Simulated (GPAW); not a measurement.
# Energy loss in NaH at growing momentum

NaH, cubic, space group Fm3̄m (No. 225), a = 4.880 Å. GPAW computed the loss function with PBE in the random-phase approximation, with local fields, on 12 × 12 × 12 k-points and with Lorentzian lines of 0.30 eV full width. Each curve belongs to one momentum that the fast electron hands over, and is widened by a Gaussian of 0.8 eV, much as a spectrometer would do.

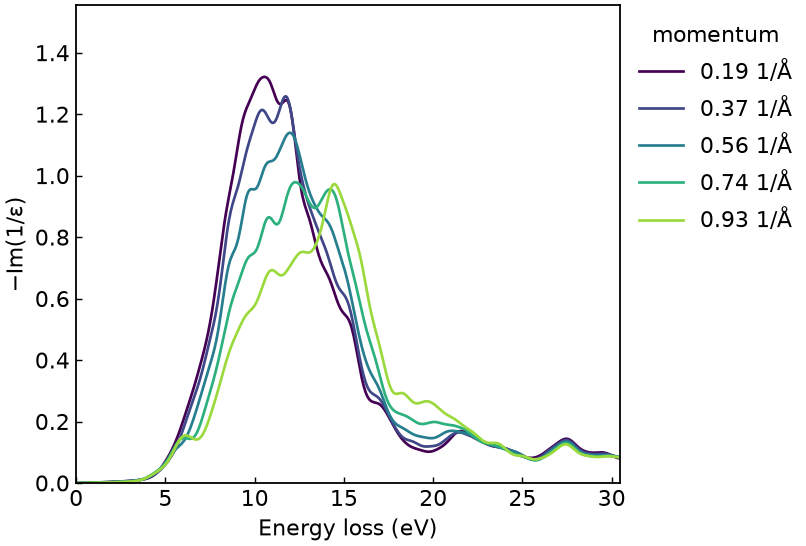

| momentum (1/Å) | highest point (eV) | its height |
| --- | --- | --- |
| 0.19 | 10.6 | 1.32 |
| 0.37 | 11.8 | 1.26 |
| 0.56 | 12.0 | 1.14 |
| 0.74 | 12.3 | 0.98 |
| 0.93 | 14.5 | 0.97 |

The highest point moves up with momentum, from 10.6 to 14.5 eV. Such a step can come from weight that passes from one maximum to another, rather than from one excitation that shifts. The momentum points along a body diagonal of the cube.

Small ripples in the curves can come from the mesh. PBE's too small a gap and the missing excitons shift and reshape the losses near the onset.

Wall times in the study that this comes from, which may hold more runs than are used here (GPAW, PBE, NaH, 2 atoms, cutoff 500 eV), all on 1 thread of Arm Neoverse V2, shared host:

| run | k-mesh | local-field cutoff | wall time |
| --- | --- | --- | --- |
| SCF | 8×8×8 | – | 3.8 s |
| states at fixed density | 12×12×12 | – | 31 s |
| loss spectrum | 12×12×12 | 50 eV | 28 s |

Each time is that of one step. Some steps read the files of earlier runs, which need not all be listed here.
